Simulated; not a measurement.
# SrCo₂P₂: crystal structure

SrCo₂P₂, tetragonal, space group I4/mmm (No. 139), a = 3.789 Å and c = 11.587 Å. Cell and atoms were relaxed with PBE.

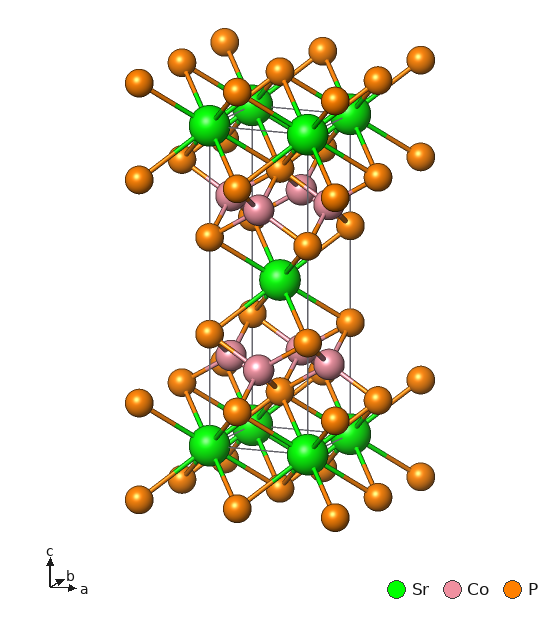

The frame is the conventional cell. Atoms beyond the cell are drawn where they complete the neighbours of those inside.

## Questions

1. How many P atoms surround each Sr, and how are they arranged?
2. By how many P atoms is Co surrounded, and in which shape?
3. And seen from P: to which atoms is it bound?

## Answers

1. Eight P, at the corners of a cube, 3.20 Å away.
2. Four P, at the corners of a distorted tetrahedron, 2.21 Å away.
3. To four Co and four Sr.

Measured cost: 2.7 min on 4 threads of Arm Neoverse V1, shared host (cell relaxation, PBE, spin-polarised, SrCo2P2, 5 atoms, k-mesh 12×12×12, cutoff 420 eV).
